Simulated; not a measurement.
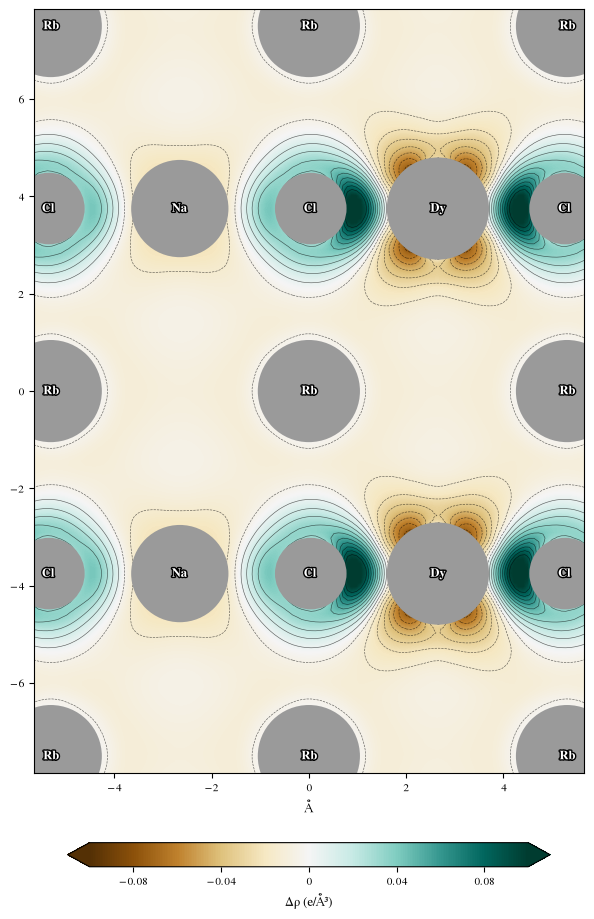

Rb₂NaDyCl₆. Density of the crystal less the sum of free-atom densities: a map on the (101) plane of the conventional cell, with grey discs over the atomic cores. Cores are masked to 1.0 Å (Rb), 1.0 Å (Na), 1.0 Å (Dy) and 0.7 Å (Cl).

Space group Fm-3m; spin-polarised. Net moment 5.0 μB in the 10-atom cell of the calculation; other magnetic orders weren't tried. The f shell is treated without a Hubbard term, which puts its levels too near the Fermi level and can give the wrong valence. The cell comes from a database of computed structures, not from a measurement.

The calculation used DFT r2SCAN, scalar-relativistic, plane waves, PAW.

Core electrons are frozen (PAW), so the fields are smoothed inside the atomic spheres.

Question: Describe the bonding charge.

Answer: Cl–Dy (2.61 Å): Δρ is +0.05 e/Å³ at the midpoint.
Cl–Na (2.69 Å): Δρ is +0.013 e/Å³ at the midpoint, so little or no bond charge builds up halfway.
Over the whole cell, outside the masked cores, the largest gain, 0.12 e/Å³, lies 0.9 Å from a chlorine nucleus, and the largest loss lies at the edge of the masked core of Dy.
The rearranged charge, half the integral of |Δρ|, is about 0.21 e an atom.
Bader charges: Rb +0.90, Na +0.88, Dy +2.07 and Cl −0.79 e.

Question: Does the calculation give a gap?

Answer: It is gapped, with a Kohn–Sham gap of 1.4 eV on the k-point mesh.

Caution: this solution isn't shown to be the electronic ground state.

Time and hardware: the run behind this (10 atoms in its input) took 25 min of wall time on 2 threads of Arm Neoverse N1, with a peak memory of 2.9 GiB. Command: `dft run input.yaml --threads 2 --pin off --max-ram 5120MiB --backend cpu --events-out ev --progress --plain --runs-dir out`. The host was shared, so the time is rough. The program was a development build.
